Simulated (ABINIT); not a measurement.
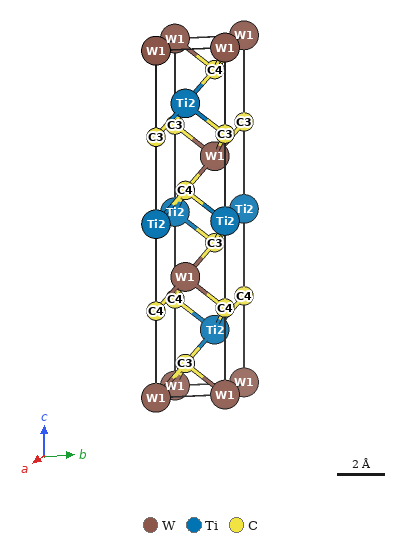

Fig. 1: The structure as given in the input (ball-and-stick view of the cell 3 times as large as that of the calculation, set on its symmetry axes, seen slightly off an axis; atoms are numbered from 1 in the order of the input). An atom can appear more than once, as a periodic image.

**Band-structure run of TiWC₂ (part 1 of 3)**

- system: TiWC₂ (R-3m, 4 atoms in the cell)
- method: Kohn-Sham DFT of a periodic cell, TB-mBJ, JTH PAW LDA v2.0, no spin polarisation (ABINIT 10.8.3)

The structure derives from a Materials Project entry.

The program's output:
```
.Version 10.8.3 of ABINIT
 DATASET    1 : space group R-3 m (#166); Bravais hR (rhombohedral)
================================================================================
 Values of the parameters that define the memory need for DATASET  1.
     intxc =       0    ionmov =       0      iscf =       7    lmnmax =      18
     lnmax =       6     mgfft =      45  mpssoang =       3    mqgrid =    3001
     natom =       4  nloc_mem =       2    nspden =       1   nspinor =       1
    nsppol =       1      nsym =      12    n1xccc =       1    ntypat =       3
    occopt =       3   xclevel =       2
       mpw =        1485          nfft =       91125          nkpt =          65
Pmy_natom=         1
 PAW method is used; the additional fine FFT grid is defined by:
   mgfftf=        64    nfftf =    262144
================================================================================
================================================================================

 DATASET    2 : space group R-3 m (#166); Bravais hR (rhombohedral)
================================================================================
 Values of the parameters that define the memory need for DATASET  2.
     intxc =       0    ionmov =       0      iscf =      -2    lmnmax =      18
     lnmax =       6     mgfft =      45  mpssoang =       3    mqgrid =    3001
     natom =       4  nloc_mem =       2    nspden =       1   nspinor =       1
    nsppol =       1      nsym =      12    n1xccc =       1    ntypat =       3
    occopt =       3   xclevel =       2
       mpw =        1468          nfft =       91125          nkpt =          14
Pmy_natom=         1
 PAW method is used; the additional fine FFT grid is defined by:
   mgfftf=        64    nfftf =    262144
================================================================================
================================================================================

--------------------------------------------------------------------------------
------------- Echo of variables that govern the present computation ------------
--------------------------------------------------------------------------------
 -outvars: echo values of preprocessed input variables --------
            acell      1.8897261259E+00  1.8897261259E+00  1.8897261259E+00 Bohr
              amu      1.83850000E+02  4.78800000E+01  1.20110000E+01
           diemix      3.00000000E-01
             ecut      2.30000000E+01 Hartree
           enunit           1
           getden1          0
           getden2          1
          getkden1          0
          getkden2          1
             iscf1          7
             iscf2         -2
                       outvar_i_n : Printing only first  50 k-points.
              ixc     -208012
           jdtset        1    2
                       outvar_i_n : Printing only first  50 k-points.
           kptopt1          1
           kptopt2         -2
         kptrlatt        8    0    0      0    8    0      0    0    8
          kptrlen1     4.63942814E+01
          kptrlen2     3.00000000E+01
            natom           4
            nband1         21
            nband2         27
           nbdbuf1          0
           nbdbuf2          4
           ndtset           2
           ndivsm1          0
           ndivsm2          5
            ngfft          45      45      45
          ngfftdg          64      64      64
             nkpt1         65
             nkpt2         14
            nstep         100
             nsym          12
           ntypat           3
                       prtocc : prtvol=0, do not print more k-points.
           occopt           3
        optforces           0
        optstress           0
        pawecutdg      4.50000000E+01 Hartree
         pawxcdev           0
        prtebands           0
           prteig1          0
           prteig2          1
          prtkden           1
            prtwf           0
            rprim      1.5344247749E+00  8.8590055680E-01  5.0555035516E+00
                      -1.5344247749E+00  8.8590055680E-01  5.0555035516E+00
                       0.0000000000E+00 -1.7718011137E+00  5.0555035516E+00
           shiftk1     0.00000000E+00  0.00000000E+00  0.00000000E+00
           shiftk2     5.00000000E-01  5.00000000E-01  5.00000000E-01
          spgroup         166
           tolvrs1     1.00000000E-07
           tolvrs2     0.00000000E+00
           tolwfr1     0.00000000E+00
           tolwfr2     1.00000000E-11
           tsmear      1.83746611E-03 Hartree
            typat      1  2  3  3
          usekden           1
           useylm           1
                       outvars : Printing only first  50 k-points.
           xangst      0.0000000000E+00  0.0000000000E+00  0.0000000000E+00
                       3.2323258918E-17 -5.0000078622E-11  7.5832553274E+00
                      -9.0474541524E-17 -7.5062850588E-11  1.1384407560E+01
                      -1.0864773668E-17 -2.4937170010E-11  3.7821030950E+00
            xcart      0.0000000000E+00  0.0000000000E+00  0.0000000000E+00
                       6.1082106852E-17 -9.4486454870E-11  1.4330275712E+01
                      -1.7097210485E-16 -1.4184822984E-10  2.1513412394E+01
                      -2.0531446652E-17 -4.7124421674E-11  7.1471390295E+00
             xred      0.0000000000E+00  0.0000000000E+00  0.0000000000E+00
                       5.0000000000E-01  5.0000000000E-01  5.0000000000E-01
                       7.5062800000E-01  7.5062800000E-01  7.5062800000E-01
                       2.4937200000E-01  2.4937200000E-01  2.4937200000E-01
            znucl       74.00000   22.00000    6.00000

================================================================================

 chkinp: Checking input parameters for consistency, jdtset=   1.

 chkinp: Checking input parameters for consistency, jdtset=   2.

================================================================================
== DATASET  1 ==================================================================

--- !DatasetInfo
iteration_state: {dtset: 1, }
dimensions: {natom: 4, nkpt: 65, mband: 21, nsppol: 1, nspinor: 1, nspden: 1, mpw: 1485, }
cutoff_energies: {ecut:  23.0, pawecutdg:  45.0, }
electrons: {nelect:   3.40000000E+01, charge:   0.00000000E+00, occopt:   3.00000000E+00, tsmear:   1.83746611E-03, }
meta: {optdriver: 0, ionmov: 0, optcell: 0, iscf: 7, paral_kgb: 0, }
...

 Real(R)+Recip(G) space primitive vectors, cartesian coordinates (Bohr,Bohr^-1):
 R(1)=  2.8996426  1.6741094  9.5535171  G(1)=  0.1724350  0.0995554  0.0348912
 R(2)= -2.8996426  1.6741094  9.5535171  G(2)= -0.1724350  0.0995554  0.0348912
 R(3)=  0.0000000 -3.3482189  9.5535171  G(3)=  0.0000000 -0.1991108  0.0348912
 Unit cell volume ucvol=  2.7825492E+02 bohr^3
 Angles (23,13,12)=  3.32891532E+01  3.32891532E+01  3.32891532E+01 degrees

 Coarse grid specifications (used for wave-functions):

 getcut: wavevector=  0.0000  0.0000  0.0000  ngfft=  45  45  45
         ecut(hartree)=     23.000   => boxcut(ratio)=   2.01472

 Fine grid specifications (used for densities):

 getcut: wavevector=  0.0000  0.0000  0.0000  ngfft=  64  64  64
         ecut(hartree)=     45.000   => boxcut(ratio)=   2.09387

--- Pseudopotential description ------------------------------------------------
- pspini: atom type   1  psp file is ./W.LDA_PW-JTH.xml
 Pseudopotential format is: paw10
 basis_size (lnmax)=  6 (lmn_size= 18), orbitals=   0   0   1   1   2   2
 Spheres core radius: rc_sph= 2.41188978
 Shapefunction is BESSEL type: shapef(r,l)=aa(1,l)*jl(q(1,l)*r)+aa(2,l)*jl(q(2,l)*r)
 Radius for shape functions =  2.10354610
 Compensation charge density is not taken into account in XC energy/potential

- pspini: atom type   2  psp file is ./Ti.LDA_PW-JTH.xml
 Pseudopotential format is: paw10
 basis_size (lnmax)=  6 (lmn_size= 18), orbitals=   0   0   1   1   2   2
 Spheres core radius: rc_sph= 2.30802695
 Shapefunction is BESSEL type: shapef(r,l)=aa(1,l)*jl(q(1,l)*r)+aa(2,l)*jl(q(2,l)*r)
 Radius for shape functions =  2.01037111
 Compensation charge density is not taken into account in XC energy/potential

- pspini: atom type   3  psp file is ./C.LDA_PW-JTH.xml
 Pseudopotential format is: paw10
 basis_size (lnmax)=  4 (lmn_size=  8), orbitals=   0   0   1   1
 Spheres core radius: rc_sph= 1.50736703
 Shapefunction is SIN type: shapef(r)=[sin(pi*r/rshp)/(pi*r/rshp)]**2
 Radius for shape functions =  1.30052589
 Compensation charge density is not taken into account in XC energy/potential

   2.71866377E+03                                ecore*ucvol(ha*bohr**3)
--------------------------------------------------------------------------------

================================================================================

--- !BeginCycle
iteration_state: {dtset: 1, }
solver: {iscf: 7, nstep: 100, nline: 4, wfoptalg: 10, }
tolerances: {tolvrs: 1.00E-07, }
...

     iter   Etot(hartree)      deltaE(h)  residm     vres2
 ETOT  1  -110.87730163664    -1.109E+02 1.221E+01 1.672E+04
 ETOT  2  -116.83443625185    -5.957E+00 1.558E-01 1.166E+04
 ETOT  3  -116.75438469693     8.005E-02 1.672E-01 1.956E+03
 ETOT  4  -116.54423154466     2.102E-01 4.288E-02 5.008E+02
 ETOT  5  -116.52450906451     1.972E-02 2.028E-02 1.267E+02
 ETOT  6  -116.51124302113     1.327E-02 7.980E-03 2.000E+01
 ETOT  7  -116.55139914078    -4.016E-02 8.032E-03 1.707E+01
 ETOT  8  -116.54592672957     5.472E-03 8.679E-03 1.735E+01
 ETOT  9  -116.55173336491    -5.807E-03 2.279E-03 1.469E+00
 ETOT 10  -116.54163240022     1.010E-02 1.407E-03 8.851E-01
 ETOT 11  -116.54724121972    -5.609E-03 1.142E-03 3.695E-01
 ETOT 12  -116.54497272226     2.268E-03 9.077E-04 1.372E-01
 ETOT 13  -116.54506393427    -9.121E-05 8.137E-04 6.744E-02
 ETOT 14  -116.54533756071    -2.736E-04 9.398E-04 3.319E-02
 ETOT 15  -116.54520866886     1.289E-04 6.250E-04 1.598E-02
 ETOT 16  -116.54534082687    -1.322E-04 8.228E-04 7.859E-03
 ETOT 17  -116.54528759472     5.323E-05 5.215E-04 3.817E-03
 ETOT 18  -116.54529549855    -7.904E-06 5.426E-04 1.870E-03
 ETOT 19  -116.54529423171     1.267E-06 4.326E-04 9.161E-04
 ETOT 20  -116.54529420529     2.642E-08 3.043E-04 4.490E-04
 ETOT 21  -116.54529432177    -1.165E-07 3.237E-04 2.200E-04
 ETOT 22  -116.54529420916     1.126E-07 1.552E-04 1.078E-04
 ETOT 23  -116.54529450028    -2.911E-07 2.473E-04 5.282E-05
 ETOT 24  -116.54529434823     1.521E-07 1.246E-04 2.588E-05
 ETOT 25  -116.54529436292    -1.469E-08 1.828E-04 1.268E-05
 ETOT 26  -116.54529436737    -4.446E-09 1.313E-04 6.214E-06
 ETOT 27  -116.54529439004    -2.267E-08 1.351E-04 3.045E-06
 ETOT 28  -116.54529438334     6.701E-09 1.357E-04 1.492E-06
 ETOT 29  -116.54529438233     1.009E-09 9.783E-05 7.311E-07
 ETOT 30  -116.54529438270    -3.724E-10 1.388E-04 3.582E-07
 ETOT 31  -116.54529438267     2.795E-11 7.034E-05 1.755E-07
 ETOT 32  -116.54529438278    -1.096E-10 1.385E-04 8.601E-08

 At SCF step   32       vres2   =  8.60E-08 < tolvrs=  1.00E-07 =>converged.

Result for kinetic energy density :

--------------------------------------------------------------------------------
 Total kinetic energy density [Ha/Bohr^3]
)     Maximum=    9.6034E-01  at reduced coord.    0.5000    0.5000    0.5000
)     Minimum=    9.6776E-03  at reduced coord.    0.1406    0.1250    0.1250
   Integrated=    2.1273E+01
--------------------------------------------------------------------------------

--- !ResultsGS
iteration_state: {dtset: 1, }
comment   : Summary of ground state results
lattice_vectors:
- [  2.8996426,   1.6741094,   9.5535171, ]
- [ -2.8996426,   1.6741094,   9.5535171, ]
- [  0.0000000,  -3.3482189,   9.5535171, ]
lattice_lengths: [  10.12325,   10.12325,   10.12325, ]
lattice_angles: [ 33.289,  33.289,  33.289, ] # degrees, (23, 13, 12)
lattice_volume:   2.7825492E+02
convergence: {deltae: -1.096E-10, res2:  8.601E-08, residm:  1.385E-04, diffor:  0.000E+00, }
etotal    :  -1.16545294E+02
entropy   :   0.00000000E+00
fermie    :   3.93721006E-01
cartesian_stress_tensor: null
pressure_GPa: null
xred      :
- [  0.0000E+00,   0.0000E+00,   0.0000E+00,  W]
- [  5.0000E-01,   5.0000E-01,   5.0000E-01, Ti]
- [  7.5063E-01,   7.5063E-01,   7.5063E-01,  C]
- [  2.4937E-01,   2.4937E-01,   2.4937E-01,  C]
cartesian_forces: null
force_length_stats: {min: null, max: null, mean: null, }
...

 Integrated electronic density in atomic spheres:
 ------------------------------------------------
 Atom  Sphere_radius  Integrated_density
    1        2.41189         11.74722901
    2        2.30803         10.35001644
    3        1.50737          2.46905005
    4        1.50737          2.46905005

================================================================================

 ----iterations are completed or convergence reached----

 Mean square residual over all n,k,spin=   19.361E-08; max=  13.855E-05
 reduced coordinates (array xred) for    4 atoms
       0.000000000000      0.000000000000      0.000000000000
       0.500000000000      0.500000000000      0.500000000000
       0.750628000000      0.750628000000      0.750628000000
       0.249372000000      0.249372000000      0.249372000000
 rms dE/dt=  0.0000E+00; max dE/dt=  0.0000E+00; dE/dt below (all hartree)
    1       0.000000000000      0.000000000000      0.000000000000
    2       0.000000000000      0.000000000000      0.000000000000
    3       0.000000000000      0.000000000000      0.000000000000
    4       0.000000000000      0.000000000000      0.000000000000

 cartesian coordinates (angstrom) at end:
    1      0.00000000000000     0.00000000000000     0.00000000000000
    2      0.00000000000000    -0.00000000005000     7.58325532740000
    3     -0.00000000000000    -0.00000000007506    11.38440755979121
    4     -0.00000000000000    -0.00000000002494     3.78210309500879
 length scales=  1.889726125908  1.889726125908  1.889726125908 bohr
              =  1.000000000000  1.000000000000  1.000000000000 angstroms
 Fermi (or HOMO) energy (eV) =  10.71369   Average Vxc (eV)= -10.91649
 Eigenvalues (   eV  ) for nkpt=  65  k points:
 kpt#   1, nband= 21, wtk=  0.00195, kpt=  0.0000  0.0000  0.0000 (reduced coord)
 -64.14529  -47.81291  -28.50998  -28.35363  -28.35363  -23.69934  -23.40597  -23.40597
  -4.22402   -0.27942    2.55134    5.28331    5.28331    9.44489    9.44489    9.52030
  10.57555   10.68144   10.68144   10.71820   10.71820
 prteigrs : prtvol=0 or 1, do not print more k-points.

--- !EnergyTerms
iteration_state     : {dtset: 1, }
comment             : Components of total free energy in Hartree
kinetic             :  2.12728229378126E+01
hartree             :  2.13295375392133E+01
xc                  : -1.73095344037389E+00
Ewald energy        : -1.17128598552869E+02
psp_core            :  9.77040690448522E+00
local_psp           : -6.39600794277696E+01
PAW spherical_terms :  1.39020530625821E+01
internal            : -1.16544810976920E+02
'-kT*entropy'       : -4.83405862850817E-04
total_energy        : -1.16545294382782E+02
total_energy_eV     : -3.17135902060145E+03
...

--- !EnergyTermsDC
iteration_state     : {dtset: 1, }
comment             : '"Double-counting" decomposition of free energy'
band_energy         : -1.66536345633890E+01
Ewald energy        : -1.17128598552869E+02
psp_core            :  9.77040690448522E+00
xc_dc               : -1.32509263663985E+01
PAW spherical_terms :  2.07179416011422E+01
internal            : -1.16544810977029E+02
'-kT*entropy'       : -4.83405862850817E-04
total_energy_dc     : -1.16545294382892E+02
total_energy_dc_eV  : -3.17135902060444E+03
...

--- !EnergyTermsWithPAWCore
iteration_state     : {dtset: 1, }
comment             : 'Components of total free energy, including PAW core contributions'
Total energy        : -1.67072595786787E+04
Total energy DC     : -1.67072595786788E+04
Total energy (eV)   : -4.54627693507292E+05
Total energy DC (eV): -4.54627693507295E+05
...

================================================================================
== DATASET  2 ==================================================================

--- !DatasetInfo
iteration_state: {dtset: 2, }
dimensions: {natom: 4, nkpt: 14, mband: 27, nsppol: 1, nspinor: 1, nspden: 1, mpw: 1468, }
cutoff_energies: {ecut:  23.0, pawecutdg:  45.0, }
electrons: {nelect:   3.40000000E+01, charge:   0.00000000E+00, occopt:   3.00000000E+00, tsmear:   1.83746611E-03, }
meta: {optdriver: 0, ionmov: 0, optcell: 0, iscf: -2, paral_kgb: 0, }
...

 mkfilename : getden/=0, take file _DEN from output of DATASET   1.

 mkfilename : getkden/=0, take file _KDEN from output of DATASET   1.

 Real(R)+Recip(G) space primitive vectors, cartesian coordinates (Bohr,Bohr^-1):
 R(1)=  2.8996426  1.6741094  9.5535171  G(1)=  0.1724350  0.0995554  0.0348912
 R(2)= -2.8996426  1.6741094  9.5535171  G(2)= -0.1724350  0.0995554  0.0348912
 R(3)=  0.0000000 -3.3482189  9.5535171  G(3)=  0.0000000 -0.1991108  0.0348912
 Unit cell volume ucvol=  2.7825492E+02 bohr^3
 Angles (23,13,12)=  3.32891532E+01  3.32891532E+01  3.32891532E+01 degrees

 Coarse grid specifications (used for wave-functions):

 getcut: wavevector=  0.0000  0.0000  0.0000  ngfft=  45  45  45
         ecut(hartree)=     23.000   => boxcut(ratio)=   2.01472

 Fine grid specifications (used for densities):

 getcut: wavevector=  0.0000  0.0000  0.0000  ngfft=  64  64  64
         ecut(hartree)=     45.000   => boxcut(ratio)=   2.09387
--------------------------------------------------------------------------------
```

Run time: the TB-mBJ band structure behind this (4 atoms in its input) needed 7 min of wall time on 4 MPI ranks of Intel Xeon Platinum 8488C (Sapphire Rapids). The command was `mpirun --bind-to none -np 4 abinit run.abi > log 2>&1`. The host was shared with other jobs, which can slow a run.
